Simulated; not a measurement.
# GaAsH₃+ (singlet): correlated methods under varied settings

What do other methods and options give for GaAsH₃+ (singlet) at this geometry, and how long do they take?

Program: an electronic-structure code, Gaussian basis. Level of theory: the settings change from run to run. These are calculated values, not measurements.

28 further runs of the same task are left out: 14 that didn't finish, 14 set aside as unsound or not needed.

## (1) What is computed

The geometry is a PBE0/def2-TZVP stationary point (not a proven minimum) of the parent state, kept for this charge and spin. No spin-orbit coupling is included. The filled d shell of Ga, As may be among the frozen orbitals whatever the setting's name suggests; the logs give the count.

5 atoms, charge 1, spin multiplicity 1.

Atoms are counted from 1 here; the program's logs count them from 0.

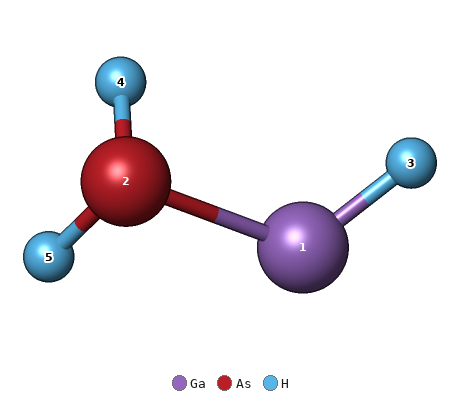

The structure; gallium purple, arsenic red, hydrogen blue; atoms are numbered from 1 in the order of the file.

## (2) CCSDT on RHF/cc-pVDZ

File in.yaml:

```yaml
crystal:
  periodic: [false, false, false]
  atoms:
    - {symbol: Ga, position_ang: [-0.019922, 0.053079, 1.276503]}
    - {symbol: As, position_ang: [0.043743, -0.037708, -1.181813]}
    - {symbol: H, position_ang: [0.059295, -1.346619, 2.057531]}
    - {symbol: H, position_ang: [-1.267104, -0.818597, -1.161064]}
    - {symbol: H, position_ang: [-0.665593, 1.296400, -1.351122]}
basis:
  gaussian: {orbitals: cc-pVDZ}
total_charge: 1
magnetization: {spin_polarized: false}
correlation: {method: ccsdt, electrons: outside_noble_gas}
```

Started as:

```
dft run in.yaml --threads 1 --pin off --events-out ev --progress --plain --max-ram 2393MiB
```

Standard output (excerpt; [...] marks lines left out):

```text
Functional definition: HF
  name "HF"
  cite "Fock, Z. Phys. 61, 126 (1930) doi:10.1007/BF01340294"
  parent pbe
[...]
1399 factors; integrals over basis functions are off by at most 1.7e-7 eV
[...]
mean field -113167.88458703 eV, -4158.8430506262 hartree, gradient 2.7e-6 eV, S^2 0.000000; 0 other end points of the search recorded, 0 dependent functions left out; unrestricted orbitals would lower it
28 core orbitals not correlated: weight in the atoms' cores, before any rotation towards them, 0.999 or more for the frozen orbitals, at most 0.001 for the correlated occupied ones
reference -113167.88458703 eV, -4158.8430506262 hartree; 5, 5 occupied and 36, 36 virtual orbitals, 1399 factors
second order -4.32761479 eV of doubles, -0.00000000 eV of singles
cycle   1  -5.00090994 eV  change   -6.7e-1 eV  update   8.6e-2
[...]
cycle  17  -5.52191771 eV  change    6.3e-7 eV  update   7.6e-7
Total energy: -113173.40650475 eV, -4159.0459773593 hartree
```

Wall time 22 s (1 thread of Intel Xeon at 2.50GHz, shared host).

From the report: correlation -5.5219 eV; T1 0.023; largest double amplitude 0.12.

## (3) BCCD(T) on UHF/def2-mTZVP

Edit in.yaml of step 2 so:

```diff
@@ -9,5 +9,5 @@
 basis:
-  gaussian: {orbitals: cc-pVDZ}
+  gaussian: {orbitals: def2-mTZVP}
 total_charge: 1
-magnetization: {spin_polarized: false}
-correlation: {method: ccsdt, electrons: outside_noble_gas}
+magnetization: {spin_polarized: true, initial_magnetization: 0}
+correlation: {method: bccd_t, electrons: outside_noble_gas}
```

The command is unchanged.

Standard output (excerpt; [...] marks lines left out):

```text
Functional definition: HF
  name "HF"
  cite "Fock, Z. Phys. 61, 126 (1930) doi:10.1007/BF01340294"
  parent pbe
[...]
813 factors; integrals over basis functions are off by at most 5.1e-4 eV
[...]
mean field -113169.34846249 eV, -4158.8968470571 hartree, gradient 3.0e-6 eV, S^2 0.262298; 8 other end points of the search recorded, 0 dependent functions left out
determinant -113169.34846249 eV, -4158.8968470571 hartree, with singles and doubles -113174.21810239 eV, -4159.0758030227 hartree
determinant -113166.98046327 eV, -4158.8098246907 hartree, with singles and doubles -113171.80897203 eV, -4158.9872691147 hartree
determinant -113165.98735957 eV, -4158.7733288030 hartree, with singles and doubles -113170.68249706 eV, -4158.9458719233 hartree
28 core orbitals not correlated: weight in the atoms' cores, before any rotation towards them, 0.999 or more for the frozen orbitals, at most 0.001 for the correlated occupied ones
reference -113169.34846249 eV, -4158.8968470571 hartree; 5, 5 occupied and 48, 48 virtual orbitals, 813 factors
second order -3.77847334 eV of doubles, -0.00000000 eV of singles
cycle   1  -4.86623447 eV  change   -2.1e-1 eV  update   3.7e-2
[...]
cycle  13  -4.87124794 eV  change    4.0e-6 eV  update   6.3e-6
perturbative correction -0.18746115 eV, -0.0068890703 hartree
Total energy: -113174.40717158 eV, -4159.0827511873 hartree
```

It took 34 s on 1 thread of Intel Xeon at 2.50GHz, shared host.

From the report: ⟨S²⟩ of the determinant 0.262 (pure singlet: 0.00); correlation -5.0587 eV; largest double amplitude 0.11.

## (4) BCCD(T) on RHF/cc-pVDZ

Edit in.yaml of step 3 so:

```diff
@@ -9,5 +9,7 @@
 basis:
-  gaussian: {orbitals: def2-mTZVP}
+  gaussian: {orbitals: cc-pVDZ}
 total_charge: 1
-magnetization: {spin_polarized: true, initial_magnetization: 0}
-correlation: {method: bccd_t, electrons: outside_noble_gas}
+magnetization: {spin_polarized: false}
+correlation: {method: bccd_t, electrons: valence}
+scf: {lower_state_search: off}
+output: {forces: true}
```

The command is unchanged.

Standard output (excerpt; [...] marks lines left out):

```text
Functional definition: HF
  name "HF"
  cite "Fock, Z. Phys. 61, 126 (1930) doi:10.1007/BF01340294"
  parent pbe
[...]
778 factors; integrals over basis functions are off by at most 1.1e-3 eV
[...]
mean field -113167.88445190 eV, -4158.8430456601 hartree, gradient 1.0e-6 eV, S^2 0.000000; 0 other end points of the search recorded, 0 dependent functions left out; unrestricted orbitals would lower it
18 core orbitals not correlated: weight in the atoms' cores, before any rotation towards them, 1.000 or more for the frozen orbitals, at most 0.000 for the correlated occupied ones
reference -113167.88445190 eV, -4158.8430456601 hartree; 15, 15 occupied and 36, 36 virtual orbitals, 778 factors
second order -5.32041410 eV of doubles, -0.00000000 eV of singles
cycle   1  -5.94470410 eV  change   -6.2e-1 eV  update   8.2e-2
[...]
cycle  13  -6.27323828 eV  change   -5.1e-6 eV  update   2.9e-6
perturbative correction -0.25039336 eV, -0.0092017862 hartree
[...]
Total energy: -113174.40808354 eV, -4159.0827847009 hartree
Atom 0 at    -0.019922     0.053079     1.276503 Å, force    -0.066504    -1.549986    -0.545033 eV/Å
Atom 1 at     0.043743    -0.037708    -1.181813 Å, force     0.058126     0.790987    -0.018978 eV/Å
Atom 2 at     0.059295    -1.346619     2.057531 Å, force     0.031997     0.737005     0.609231 eV/Å
Atom 3 at    -1.267104    -0.818597    -1.161064 Å, force    -0.090891    -0.030367     0.248320 eV/Å
Atom 4 at    -0.665593     1.296400    -1.351122 Å, force     0.067273     0.052361    -0.293540 eV/Å
Dipole moment:    -0.101788     0.229496     0.571810 e Å
Checks for a lower state left out: starts, cluster_reference, orbital_swaps, neighbouring_geometries, increment
```

Wall time 20 s (1 thread of Intel Xeon at 2.50GHz, shared host).

From the report: correlation -6.5236 eV; largest double amplitude 0.11.

## (5) The runs in one table

| level | correlated | functions | energy (eV) | time |
| --- | --- | --- | --- | --- |
| CCSDT on RHF/cc-pVDZ | outside noble gas | 69 | -113173.4065 | 22 s |
| BCCD(T) on UHF/def2-mTZVP | outside noble gas | 81 | -113174.4072 | 34 s |
| BCCD(T) on RHF/cc-pVDZ | valence | 69 | -113174.4081 | 20 s |

## (6) What came out

| quantity | value |
| --- | --- |
| runs | 3 |
| quickest | BCCD(T) on RHF/cc-pVDZ, 20 s |
| slowest | BCCD(T) on UHF/def2-mTZVP, 34 s |

Total energies in different bases, with other cores or another treatment of relativity can't be set against each other. The times lie within a factor of two.
